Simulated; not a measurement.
# Magnetic order in a calculation of FeB

FeB, orthorhombic, space group Cmcm (No. 63). Collinear spins, PBE. Arrows show the moments; their direction in space is only a way to draw them. Other atoms are drawn small. Thin lines mark a cell that repeats in the calculation.

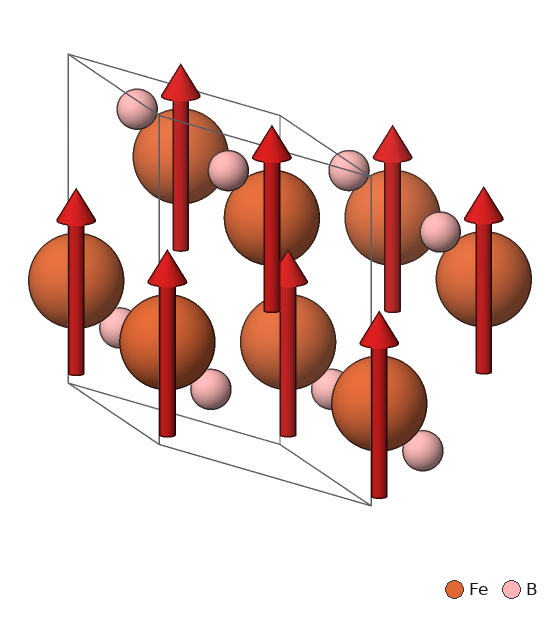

The Fe atoms carry 1.53 μB each, as the program attributes them to the atoms. All Fe moments point the same way: the order is ferromagnetic. One run doesn't tell whether another order has a lower energy.

Run time: 36 s on 2 threads of Intel Xeon Platinum 8259CL at 2.50GHz (Skylake/Cascade Lake), shared host (SCF, PBE, spin-polarised, FeB, 4 atoms, k-mesh 12×12×12, cutoff 420 eV).
